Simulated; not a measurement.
# ClF2H3MoO3: one molecule under many settings

How do the results and run time of ClF2H3MoO3 respond when the settings are drawn wide?

Computed with an electronic-structure code, Gaussian basis. Level: the settings change from run to run.

### Step 1. The geometry

The geometry comes from an earlier relaxation with PBE0-D4 in a triple-zeta def2 set; it is a stationary point, not always the lowest conformer. Mo takes a core potential in def2 sets; no spin-orbit term is included.

SMILES `[OH][Mo]([OH])([OH])([F])([F])[Cl]`, 10 atoms, charge 0, spin multiplicity 1.

Atoms are counted from 1 here; the program's logs count them from 0.

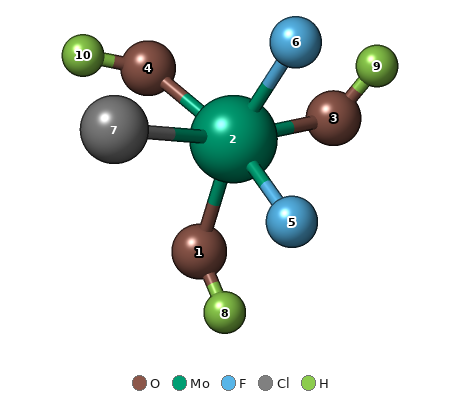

The geometry (oxygen brown, molybdenum teal, fluorine blue, chlorine grey, hydrogen green); atoms are numbered from 1 in the order of the file.

### Step 2. wB97X-V/def2-SVP

Options: atoms shaken by 0.03 Å, the search for lower states set to full.

Contents of in.yaml:

```yaml
crystal:
  periodic: [false, false, false]
  atoms:
    - {symbol: O, position_ang: [-0.733930, -1.522998, -0.476777]}
    - {symbol: Mo, position_ang: [-0.073785, 0.062902, 0.115949]}
    - {symbol: O, position_ang: [1.073326, -0.692812, 1.327552]}
    - {symbol: O, position_ang: [1.284511, 0.127312, -1.171890]}
    - {symbol: F, position_ang: [-1.686930, 0.125821, 0.996630]}
    - {symbol: F, position_ang: [0.331498, 1.598544, 1.089070]}
    - {symbol: Cl, position_ang: [-1.232881, 1.585695, -1.414731]}
    - {symbol: H, position_ang: [-1.533175, -1.926653, -0.166596]}
    - {symbol: H, position_ang: [1.475831, -0.099162, 1.988784]}
    - {symbol: H, position_ang: [1.135029, 0.572291, -2.124251]}
basis:
  gaussian: {orbitals: def2-SVP}
hamiltonian: {xc: {name: wB97X-V}}
scf: {lower_state_search: full}
```

The run is started by

```
$ dft run in.yaml --threads 4 --pin off --events-out ev --progress --plain --max-ram 11315MiB
```

Standard output:

```text
Functional definition: wB97X-V
  name "wB97X-V"
  cite "Mardirossian & Head-Gordon, Phys. Chem. Chem. Phys. 16, 9904 (2014) doi:10.1039/C3CP54374A"
  cite "Becke, J. Chem. Phys. 107, 8554 (1997) doi:10.1063/1.475007"
  cite "Vydrov & Van Voorhis, J. Chem. Phys. 133, 244103 (2010) doi:10.1063/1.3521275"
  parameter omega = 0.3/bohr
  parameter cx = 0.167
  parameter cx1 = 0.603
  parameter cx2 = 1.194
  parameter css0 = 0.556
  parameter css1 = -0.257
  parameter cos0 = 1.219
  parameter cos1 = -1.850
  parameter b = 6.0
  parameter c = 0.01
  exchange = spin_sum(e_x_unif_sr(omega)*poly(b97_u_x, 1 - cx, cx1, cx2)) + cx*exact_x_sr(omega) + exact_x_lr(omega)
  correlation = spin_sum(e_c_pw_same_spin*poly(b97_u_same, css0, css1))
      + integral(e_c_pw_opposite_spin*poly(b97_u_opposite, cos0, cos1)) + vv10(b, c)
1279 factors; integrals over basis functions are off by at most 1.1e-3 eV
278 factors; integrals over basis functions are off by at most 7.2e-6 eV
mean field evaluation 1: about -25968.4130 eV, gradient 9.5e1 eV
mean field evaluation 2: about -25968.5314 eV, gradient 9.6e1 eV
mean field evaluation 4: about -25985.4724 eV, gradient 2.2e1 eV
mean field evaluation 8: about -25986.2901 eV, gradient 8.5e-1 eV
mean field evaluation 16: about -25986.3061 eV, gradient 5.6e-3 eV
mean field evaluation 32: about -25966.2215 eV, gradient 6.4e1 eV
mean field evaluation 64: about -25985.0258 eV, gradient 1.9e1 eV
mean field evaluation 96: about -25986.3048 eV, gradient 4.9e-1 eV
mean field evaluation 128: about -25986.3061 eV, gradient 2.8e-2 eV
mean field -25986.30614665 eV, -954.9791367385 hartree, gradient 3.6e-5 eV, S^2 0.000000; 5 other end points of the search recorded, 0 dependent functions left out
reference -25986.30614292 eV, -954.9791366014 hartree; 38, 38 occupied and 96, 96 virtual orbitals, 1279 factors
Total energy: -25986.30614292 eV, -954.9791366014 hartree
```

It took 28 s on 4 threads of Arm Neoverse V2, shared host; peak memory 0.62 GiB.

### Step 3. RPA/def2-TZVPD

Options: the search for lower states set to light.

Contents of in.yaml:

```yaml
crystal:
  periodic: [false, false, false]
  atoms:
    - {symbol: O, position_ang: [-0.701214, -1.519380, -0.524928]}
    - {symbol: Mo, position_ang: [-0.086763, 0.119584, 0.064302]}
    - {symbol: O, position_ang: [1.026102, -0.664307, 1.323341]}
    - {symbol: O, position_ang: [1.224674, 0.189344, -1.225477]}
    - {symbol: F, position_ang: [-1.695593, 0.131850, 1.003407]}
    - {symbol: F, position_ang: [0.322928, 1.652691, 1.054155]}
    - {symbol: Cl, position_ang: [-1.218179, 1.553946, -1.401493]}
    - {symbol: H, position_ang: [-1.482424, -1.940272, -0.148491]}
    - {symbol: H, position_ang: [1.492228, -0.102590, 1.954740]}
    - {symbol: H, position_ang: [1.118241, 0.579135, -2.099547]}
basis:
  gaussian: {orbitals: def2-TZVPD}
hamiltonian: {xc: {name: HF}}
correlation: {method: rpa}
scf: {lower_state_search: light}
```

Launched as before.

Standard output:

```text
Functional definition: HF
  name "HF"
  cite "Fock, Z. Phys. 61, 126 (1930) doi:10.1007/BF01340294"
  parent pbe
  exchange = exact_x
  correlation = 0
2115 factors; integrals over basis functions are off by at most 9.6e-4 eV
mean field evaluation 1: about -25904.7520 eV, gradient 9.2e1 eV
mean field evaluation 2: about -25905.0089 eV, gradient 9.3e1 eV
mean field evaluation 4: about -25919.1232 eV, gradient 1.2e1 eV
mean field evaluation 8: about -25919.4296 eV, gradient 1.4e0 eV
mean field evaluation 16: about -25919.4372 eV, gradient 2.1e-6 eV
mean field -25919.43716937 eV, -952.5217471486 hartree, gradient 2.3e-6 eV, S^2 0.000000; 0 other end points of the search recorded, 0 dependent functions left out
10 core orbitals not correlated: weight in the atoms' cores, before any rotation towards them, 1.000 or more for the frozen orbitals, at most 0.000 for the correlated occupied ones
reference -25919.43716937 eV, -952.5217471486 hartree; 28, 28 occupied and 275, 275 virtual orbitals, 2115 factors
Total energy: -25977.28886908 eV, -954.6477578997 hartree
```

Run time: 17 s. Hardware: 4 threads of Arm Neoverse V2, shared host; peak memory 1.3 GiB.

### Step 4. HSE06/def2-TZVPP

Options: coordinates scaled by 1.25, D4 dispersion, the search for lower states set to full.

Contents of in.yaml:

```yaml
crystal:
  periodic: [false, false, false]
  atoms:
    - {symbol: O, position_ang: [-0.876517, -1.899225, -0.656159]}
    - {symbol: Mo, position_ang: [-0.108454, 0.149480, 0.080377]}
    - {symbol: O, position_ang: [1.282627, -0.830384, 1.654176]}
    - {symbol: O, position_ang: [1.530842, 0.236680, -1.531846]}
    - {symbol: F, position_ang: [-2.119491, 0.164812, 1.254259]}
    - {symbol: F, position_ang: [0.403660, 2.065863, 1.317694]}
    - {symbol: Cl, position_ang: [-1.522723, 1.942432, -1.751866]}
    - {symbol: H, position_ang: [-1.853030, -2.425340, -0.185614]}
    - {symbol: H, position_ang: [1.865285, -0.128238, 2.443426]}
    - {symbol: H, position_ang: [1.397802, 0.723918, -2.624434]}
basis:
  gaussian: {orbitals: def2-TZVPP}
hamiltonian: {xc: {name: HSE06}, dispersion: d4}
scf: {lower_state_search: full}
output: {forces: true}
```

The command is unchanged.

Standard output (excerpt; [...] marks lines left out):

```text
Functional definition: HSE06
  name "HSE06"
  cite "Heyd, Scuseria & Ernzerhof, J. Chem. Phys. 118, 8207 (2003) doi:10.1063/1.1564060"
  cite "Krukau, Vydrov, Izmaylov & Scuseria, J. Chem. Phys. 125, 224106 (2006) doi:10.1063/1.2404663"
  cite "Heyd & Scuseria, J. Chem. Phys. 120, 7274 (2004) doi:10.1063/1.1668634"
  cite "Ernzerhof & Perdew, J. Chem. Phys. 109, 3313 (1998) doi:10.1063/1.476928"
  cite "Perdew, Burke & Ernzerhof, Phys. Rev. Lett. 77, 3865 (1996) doi:10.1103/PhysRevLett.77.3865"
  parent pbe
[...]
  # The whole range is PBE's own exchange, as in plane waves. The composition of these papers is wPBEh.
[...]
1636 factors; their error is unknown
127 factors; integrals over basis functions are off by at most 3.8e-7 eV
[...]
Atom 0 at    -0.876517    -1.899225    -0.656159 Å, force    -2.558239     1.835941     3.405845 eV/Å
Atom 1 at    -0.108454     0.149480     0.080377 Å, force     0.307772    -0.645408     1.216442 eV/Å
Atom 2 at     1.282627    -0.830384     1.654176 Å, force    -0.182398     4.879383     0.254968 eV/Å
Atom 3 at     1.530842     0.236680    -1.531846 Å, force    -3.875183     1.829024    -1.360930 eV/Å
Atom 4 at    -2.119491     0.164812     1.254259 Å, force     4.044686    -0.102380    -2.483735 eV/Å
Atom 5 at     0.403660     2.065863     1.317694 Å, force    -0.965796    -3.852625    -2.436725 eV/Å
Atom 6 at    -1.522723     1.942432    -1.751866 Å, force     1.555808    -1.863573     1.895510 eV/Å
Atom 7 at    -1.853030    -2.425340    -0.185614 Å, force     4.544099     2.928544    -1.864650 eV/Å
Atom 8 at     1.865285    -0.128238     2.443426 Å, force    -2.968686    -2.839706    -3.929795 eV/Å
Atom 9 at     1.397802     0.723918    -2.624434 Å, force     0.097937    -2.169200     5.303070 eV/Å
Dipole moment:     0.450722    -0.617979    -0.317158 e Å
```

It took 37 s on 4 threads of Arm Neoverse V2, shared host; peak memory 1.4 GiB.

Largest force 5.730 eV/Å, dipole 3.98 D.

### Step 5. revPBE0/def2-SVP

Options: atoms shaken by 0.15 Å, D3(BJ) dispersion.

Contents of in.yaml:

```yaml
crystal:
  periodic: [false, false, false]
  atoms:
    - {symbol: O, position_ang: [-0.539686, -1.427475, -0.579795]}
    - {symbol: Mo, position_ang: [-0.015035, 0.096158, -0.264600]}
    - {symbol: O, position_ang: [1.074172, -0.803548, 1.724964]}
    - {symbol: O, position_ang: [1.140808, 0.056447, -1.402342]}
    - {symbol: F, position_ang: [-1.969569, -0.149554, 1.107351]}
    - {symbol: F, position_ang: [0.296818, 1.698789, 0.984221]}
    - {symbol: Cl, position_ang: [-1.044013, 1.207222, -1.302732]}
    - {symbol: H, position_ang: [-1.671499, -1.923178, -0.216831]}
    - {symbol: H, position_ang: [1.714252, -0.252680, 2.080121]}
    - {symbol: H, position_ang: [0.910909, 0.913092, -1.873568]}
basis:
  gaussian: {orbitals: def2-SVP}
hamiltonian: {xc: {name: revPBE0}, dispersion: d3bj}
output: {forces: true}
```

Launched as before.

Standard output (excerpt; [...] marks lines left out):

```text
Functional definition: revPBE0
  name "revPBE0"
  cite "Zhang & Yang, Phys. Rev. Lett. 80, 890 (1998) doi:10.1103/PhysRevLett.80.890"
  cite "Adamo & Barone, J. Chem. Phys. 110, 6158 (1999) doi:10.1063/1.478522"
  cite "Perdew, Burke & Ernzerhof, Phys. Rev. Lett. 77, 3865 (1996) doi:10.1103/PhysRevLett.77.3865"
[...]
1287 factors; integrals over basis functions are off by at most 9.7e-4 eV
[...]
mean field -25975.50274739 eV, -954.5821191386 hartree, gradient 6.9e-5 eV, S^2 0.000000; 0 other end points of the search recorded, 0 dependent functions left out
[...]
reference -25975.50281787 eV, -954.5821217287 hartree; 38, 38 occupied and 96, 96 virtual orbitals, 1287 factors
Total energy: -25976.12560531 eV, -954.6050087449 hartree
Atom 0 at    -0.539686    -1.427475    -0.579795 Å, force    -7.081849    -9.097400    -0.002349 eV/Å
Atom 1 at    -0.015035     0.096158    -0.264600 Å, force     3.763060    -4.623121    26.682524 eV/Å
Atom 2 at     1.074172    -0.803548     1.724964 Å, force    -3.253133    -1.509220    -4.295616 eV/Å
Atom 3 at     1.140808     0.056447    -1.402342 Å, force     8.914186     1.566807    -8.385375 eV/Å
Atom 4 at    -1.969569    -0.149554     1.107351 Å, force     1.736283    -0.287073    -2.146373 eV/Å
Atom 5 at     0.296818     1.698789     0.984221 Å, force    -0.067592    -1.761584    -1.985592 eV/Å
Atom 6 at    -1.044013     1.207222    -1.302732 Å, force   -12.016277    11.861511   -10.035351 eV/Å
Atom 7 at    -1.671499    -1.923178    -0.216831 Å, force     4.238500     2.475224    -0.474542 eV/Å
Atom 8 at     1.714252    -0.252680     2.080121 Å, force     1.851194     2.387406     1.166756 eV/Å
Atom 9 at     0.910909     0.913092    -1.873568 Å, force     1.915628    -1.012550    -0.524083 eV/Å
Dipole moment:     0.189147    -0.026604    -1.652265 e Å
```

It took 3.5 s on 4 threads of Arm Neoverse V2, shared host; peak memory 0.52 GiB.

Largest force 27.340 eV/Å, dipole 7.99 D.

(Part 1 of 2 ends here.)
